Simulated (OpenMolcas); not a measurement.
Multiconfigurational calculation, with input and output: Ce³⁺

Ce³⁺, among 8 point charges of −1 e at 2.23 Å, cube (Oh), whose field is part of the energies. Computed at this level: state-averaged CASSCF, active space 1 electron in the shell 4f, basis ANO-RCC-VDZP, DKH2 scalar Hamiltonian, spin-orbit coupling by RASSI with atomic mean-field integrals (OpenMolcas).

Input file:
```
&GATEWAY
Coord
1

Ce 0.0 0.0 0.0
Basis=ANO-RCC-VDZP
Group=XYZ
NoMove
AngMom=0.0 0.0 0.0
AMFI
XField
4 Angstrom 0
1.287491 1.287491 1.287491 -1.000000
1.287491 1.287491 -1.287491 -1.000000
1.287491 -1.287491 1.287491 -1.000000
1.287491 -1.287491 -1.287491 -1.000000
&SEWARD
&RASSCF
FileOrb=start.orb
Symmetry=2
Spin=2
nActEl=1 0 0
Inactive=15 12
Ras2=0 7
CIRoot=7 7 1
SDav=7
CIMx=300
Iter=120 100
PrWF=0.3
OrbListing=Nothing
MaxOrb=0
>>> COPY $Project.JobIph JOB001
&RASSI
NrOfJobIphs=1 7
1 2 3 4 5 6 7
IphNames
JOB001
EJob
SpinOrbit
DIPRint=1.0
SOCoupling=1000.0
Subsets=2
Property=9
'ANGMOM' 1 'ANGMOM' 2 'ANGMOM' 3 'MLTPL  1' 1 'MLTPL  1' 2 'MLTPL  1' 3
'AMFI' 1 'AMFI' 2 'AMFI' 3
SOProperty=3
'ANGMOM' 1 'ANGMOM' 2 'ANGMOM' 3
```

The file start.orb holds starting orbitals from an earlier step. A driver script formed the levels outside the program, from RASSI's spin-orbit matrix and the active-space energies, averaged over the components of each term or state.

Run as:
```bash
OMP_NUM_THREADS=1 MOLCAS_MEM=2252 MOLCAS_PROJECT=a pymolcas a.inp > a.log  # once for each step of the input, in one work folder
```

Log (extracts):
```
--- SEWARD ---
Basis set label: CE.ANO-RCC...7S6P4D2F1G.

      Electronic valence basis set:
      ------------------
      Associated Effective Charge  58.000000 au
      Associated Actual Charge     58.000000 au
      Nuclear Model: Point charge

      Shell  nPrim  nBasis  Cartesian Spherical Contaminant
         s      25       7        X
         p      22       6        X
         d      15       4                 X
         f      11       2                 X
         g       4       1                 X
                  Relativistic Douglas-Kroll-Hess integrals:
                    - DKH order of Hamiltonian: 2
                    - DKH order of Properties : 0
                  Atomic mean-field integrals
--- RASSCF ---
Wave function specifications:
      -----------------------------

      Number of closed shell electrons          54
      Number of electrons in active shells       1
      Max number of holes in RAS1 space          0
      Max nr of electrons in RAS3 space          0
      Number of inactive orbitals               27
      Number of active orbitals                  7
      Number of secondary orbitals              34
      Spin quantum number                      0.5
      State symmetry                             2
Orbital specifications:
      -----------------------

      Symmetry species                           1   2
                                                ag  au
      Frozen orbitals                            0   0
      Inactive orbitals                         15  12
      Active orbitals                            0   7
      RAS1 orbitals                              0   0
      RAS2 orbitals                              0   7
      RAS3 orbitals                              0   0
      Secondary orbitals                        21  13
      Deleted orbitals                           0   0
      Number of basis functions                 36  32
      Number of CSFs                             7
      Number of root(s) required                 7
      Iter CI   SX   CI       RASSCF       Energy    max ROT     max BLB   max BLB  Level Ln srch  Step   QN
          iter iter root      energy       change     param      element    value   shift minimum  type update
 Nr of preliminary CI iterations:   1
      Total energies have been shifted. Add                -8000.00 au
        1   1    8    0  -857.72542965    0.00E+00  -6.64E-02   11  24 2 -9.78E-02*  0.60   0.00    SX    NO
        2   1    7    0  -857.74513412   -1.97E-02*  5.46E-03   12  25 1  2.41E-02*  0.69   0.00    SX    NO
        3   1    6    0  -857.74636033   -1.23E-03*  2.73E-03   12  22 2  1.03E-02*  0.69   0.00    SX    NO
        4   1    7    0  -857.74654588   -1.86E-04*  1.27E-03   11  21 2  4.66E-03*  0.69   0.00    SX    NO
        5   1    7    0  -857.74658640   -4.05E-05*  1.24E-03   12  22 2  2.25E-03*  0.69   1.98    LS   YES
        6   1    6    0  -857.74659959   -1.32E-05*  1.91E-04   12  16 2 -6.56E-04*  0.70   1.01    QN   YES
        7   1    5    0  -857.74660079   -1.20E-06*  1.45E-04   12  16 2 -3.62E-04*  0.70   1.76    LS   YES
        8   1    5    0  -857.74660107   -2.75E-07* -4.69E-05   12  25 1  2.10E-04*  0.70   1.00    QN   YES
        9   1    5    0  -857.74660114   -7.25E-08* -2.52E-05   12  16 2 -6.83E-05   0.70   1.54    LS   YES
       10   1    5    0  -857.74660115   -1.01E-08* -2.97E-05   11  24 2 -6.88E-05   0.70   1.00    QN   YES
       11   1    4    0  -857.74660116   -9.17E-09   5.87E-06   12  29 2 -1.67E-05   0.70   1.27    QN   YES
      Convergence after 11 iterations
       12   1    4    0  -857.74660116   -8.24E-10   5.87E-06   12  29 2 -4.92E-06   0.70   1.27    QN   YES
      Natural orbitals and occupation numbers for root  1
      sym 2:  -0.000000   0.000000   1.000000   0.000000   0.000000   0.000000   0.000000
      Natural orbitals and occupation numbers for root  2
      sym 2:   1.000000   0.000000   0.000000   0.000000   0.000000   0.000000   0.000000
      Natural orbitals and occupation numbers for root  3
      sym 2:  -0.000000   0.000000   0.000000   1.000000  -0.000000   0.000000   0.000000
::    RASSCF root number  1 Total energy:  -8857.74788251
::    RASSCF root number  2 Total energy:  -8857.74788251
::    RASSCF root number  3 Total energy:  -8857.74788251
::    RASSCF root number  4 Total energy:  -8857.74673905
::    RASSCF root number  5 Total energy:  -8857.74673905
::    RASSCF root number  6 Total energy:  -8857.74673905
::    RASSCF root number  7 Total energy:  -8857.74234345
--- RASSI ---
SPIN-FREE ENERGIES:
  (Shifted by EMIN (a.u.) =      -8857.7478825087)

 SF State       Relative EMIN(au)   Rel lowest level(eV)    D:o, cm**(-1)      L_eff

     1             0.0000000000        0.0000000000              0.0000         3.0
     2             0.0000000000        0.0000000000              0.0000         3.0
     3             0.0000000000        0.0000000000              0.0000         3.0
     4             0.0011434607        0.0311151520            250.9606         3.0
     5             0.0011434607        0.0311151520            250.9606         3.0
     6             0.0011434607        0.0311151520            250.9606         3.0
     7             0.0055390611        0.1507255302           1215.6834         3.0
     Dipole printing threshold changed to   1.00000000E+00
Eigenvalues of complex Hamiltonian:
   -----------------------------------
  (Shifted by EMIN (a.u.) =      -8857.7478825087)

 SO State       Relative EMIN(au)   Rel lowest level(eV)    D:o, cm**(-1)     J-value

     1            -0.0059002875        0.0000000001              0.0000         2.3
     2            -0.0059002875        0.0000000001              0.0000         2.3
     3            -0.0059002876        0.0000000000              0.0000         1.6
     4            -0.0059002876        0.0000000000              0.0000         1.6
     5            -0.0037079654        0.0596561236            481.1591         2.0
     6            -0.0037079654        0.0596561236            481.1591         2.0
     7             0.0046928026        0.2882526679           2324.9146         2.8
     8             0.0046928026        0.2882526679           2324.9146         2.8
     9             0.0054848562        0.3098055438           2498.7502         2.6
    10             0.0054848562        0.3098055438           2498.7502         2.6
    11             0.0054848562        0.3098055438           2498.7502         2.9
    12             0.0054848562        0.3098055438           2498.7502         2.9
    13             0.0088154689        0.4004361315           3229.7352         2.8
    14             0.0088154689        0.4004361315           3229.7352         2.8
Weights of the five most important spin-orbit-free states for each spin-orbit state.

 SO State  Total energy (au)           Spin-free states, spin, and weights
 -------------------------------------------------------------------------------------------------------
    1        -0.005900       3 0.5  0.3573    2 0.5  0.2820    6 0.5  0.1878    4 0.5  0.0824    1 0.5  0.0486
    2        -0.005900       3 0.5  0.3424    2 0.5  0.2979    6 0.5  0.1860    4 0.5  0.0806    1 0.5  0.0475
    3        -0.005900       1 0.5  0.4110    2 0.5  0.1709    5 0.5  0.1674    4 0.5  0.1228    3 0.5  0.1060
    4        -0.005900       1 0.5  0.4101    2 0.5  0.1662    5 0.5  0.1614    4 0.5  0.1304    3 0.5  0.1115
    5        -0.003708       7 0.5  0.2616    5 0.5  0.2461    4 0.5  0.2461    6 0.5  0.2461    3 0.5  0.0000
    6        -0.003708       7 0.5  0.2616    5 0.5  0.2461    4 0.5  0.2461    6 0.5  0.2461    3 0.5  0.0000
    7         0.004693       1 0.5  0.3333    2 0.5  0.3333    3 0.5  0.3333    5 0.5  0.0000    6 0.5  0.0000
    8         0.004693       1 0.5  0.3333    3 0.5  0.3333    2 0.5  0.3333    6 0.5  0.0000    4 0.5  0.0000
    9         0.005485       6 0.5  0.4116    4 0.5  0.1823    3 0.5  0.1615    2 0.5  0.1276    5 0.5  0.0939
   10         0.005485       6 0.5  0.4116    4 0.5  0.1823    3 0.5  0.1615    2 0.5  0.1275    5 0.5  0.0939
   11         0.005485       5 0.5  0.3647    4 0.5  0.2762    1 0.5  0.1850    2 0.5  0.0806    6 0.5  0.0469
   12         0.005485       5 0.5  0.3646    4 0.5  0.2762    1 0.5  0.1850    2 0.5  0.0805    6 0.5  0.0470
```

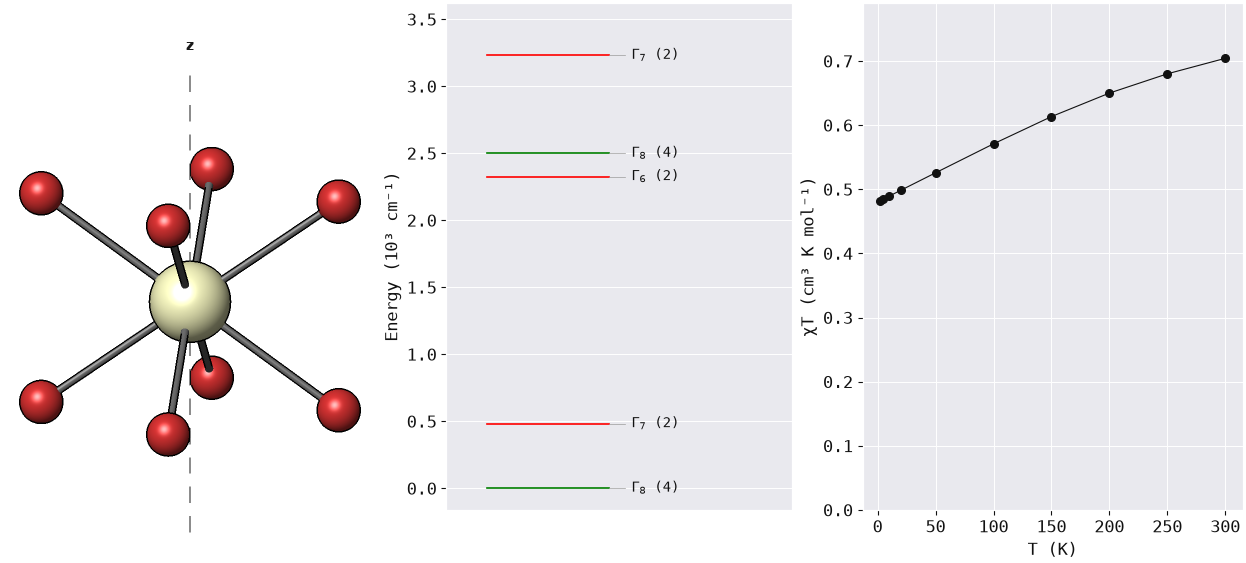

Figure 1. Ce³⁺ (4f) among 8 point charges of −1 e at 2.23 Å, arranged as: cube (Oh), with its levels and susceptibility. Labels give the representation in O, Td, D4 or D3 as the site allows (double group for half-integer spin) where it could be assigned and, in brackets, the degeneracy; spin-free states, where drawn, share the zero of the spin-orbit levels. Powder susceptibility by Van Vleck's formula. The ground level is Γ₈, 4-fold degenerate, 100 % from states of spin multiplicity 2, effective J = 2.50, with |mJ| = 1/2 the largest share (50 %). The next level lies at 481 cm⁻¹ (Γ₇). The lowest J multiplet spreads over 481 cm⁻¹. χT is 0.482 cm³ K mol⁻¹ at 2 K and 0.704 at 300 K, an effective moment of 2.37 μB.

Results in brief:

```tsv
quantity	value
outcome	converged
energy of the lowest spin-free term	−8857.74788 hartree
energy of the lowest spin-orbit level	−8857.75378 hartree
largest spread among components of a term	0.0 cm⁻¹
hardware	1 CPU thread, shared host
wall time	2.3 s
```

Notes:

To bear in mind: point charges have no covalency.
